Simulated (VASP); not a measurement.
# ZnCdSO: electronic free energy of the static lattice less the lowest against volume, fitted and tested on a withheld row

System: ZnCdSO, 1 Cd, 1 Zn, 1 S and 1 O in the cell, space group P3m1. It takes the structure of a Materials Project entry for ZnCdSeS (space group 156 there), with some of its atoms replaced by other elements, volume scaled by an estimate. From the study “ZnCdSO with r2SCAN: from relaxation to properties”.

Method: r2SCAN; plane waves and PAW (Cd, Zn, S, O); invented cell (VASP 6.6.1). Settings shared by all rows: PAW release PBE 64, 7×7×4 k-mesh, ENCUT 520 eV, ISMEAR 0, SIGMA 0.05 eV. The other levels ran on the cell relaxed with r2SCAN, and without spin-orbit coupling unless named. Semilocal functionals usually underestimate gaps. Spin-orbit coupling is left out; it would split some degenerate bands. All values are for a static lattice at zero temperature.

Each row is one run; the cell is scaled evenly and the fractional positions agree within 0.0002.

Computed values, one withheld:

| volume (Å³/atom) | electronic free energy of the static lattice less the lowest (meV/atom) |
| --- | --- |
| 16.913 | 21.08 |
| 17.273 | 9.04 |
| 17.632 | 2.20 |
| 17.992 | 0.00 |
| 18.352 | ? |
| 18.712 | 7.63 |
| 19.072 | 16.65 |

**Question.** Choose a law, fit it, and give the withheld electronic free energy of the static lattice less the lowest (volume = 18.352 Å³/atom).

**Law.** Energy against volume follows the Birch–Murnaghan form, which is a polynomial in the Eulerian strain: third order, a cubic in t = (V/17.992)^(−2/3) − 1. In symbols, E = c0 + c1 t + c2 t² + c3 t³, with electronic free energy of the static lattice less the lowest in meV/atom.

**Fit.** Least squares on 6 rows gives c0 = -0.0036355, c1 = 3.7653, c2 = 11679.6 and c3 = 3122.97.

```csv
volume (Å³/atom),t,computed,fit,computed − fit
16.913,0.042092,21.08,21.080,0.000
17.273,0.027561,9.04,9.038,0.002
17.632,0.013566,2.20,2.205,-0.005
17.992,0,0.00,-0.004,0.004
18.712,-0.025819,7.63,7.631,-0.001
19.072,-0.038117,16.65,16.649,0.001
```

The slope vanishes at t = -1.61e-4, so the minimum lies at V = 17.992 × (1 + t)^(−3/2) = 18 Å³/atom. There B = V d²E/dV² = (4/9)(1 + t)² (d²E/dt²) / V = 92.4 GPa.

Shape and fractional positions are held, so this modulus can lie above that of a cell free to relax.

**Prediction.** At volume = 18.352 Å³/atom, t = -0.013121, so the law predicts 1.951 meV/atom. The computed value is 1.95 meV/atom, within one unit of its last digit of the prediction. The row lies between fitted rows, so this is an interpolation. The miss is of the size of the rounding of the printed values.

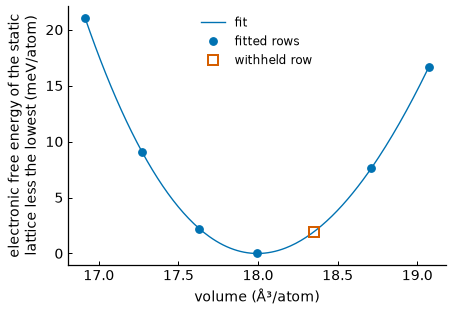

The rows, the fitted law and the withheld row.

Wall times in the study that this comes from, which may hold more runs than are used here (VASP, SCF, r2SCAN, ZnCdSO, 4 atoms, k-mesh 7×7×4, cutoff 520 eV): 6 runs, 42 to 48 s each, on 2 MPI ranks of Intel Xeon 6975P-C (Granite Rapids), shared host.

[Lines on the potential files, build, host, timing and source positions are cut from VASP's logs without a mark.]

[Logs are printed without paths, hosts, clocks, repeated set-up lines and the standing remarks that a program may print on its own settings, such as how far it seeks lower states.]

[Hosts, paths, dates, database ids (printed as entryN), source tags and the programs' standing remarks are cut or masked in the printed files.]

[A measured line is paired with the nearest computed mode of its activity, which favours agreement.]

[In band tables of VASP the shares of atoms and orbitals are scaled to a sum of 1 inside the atoms' spheres.]
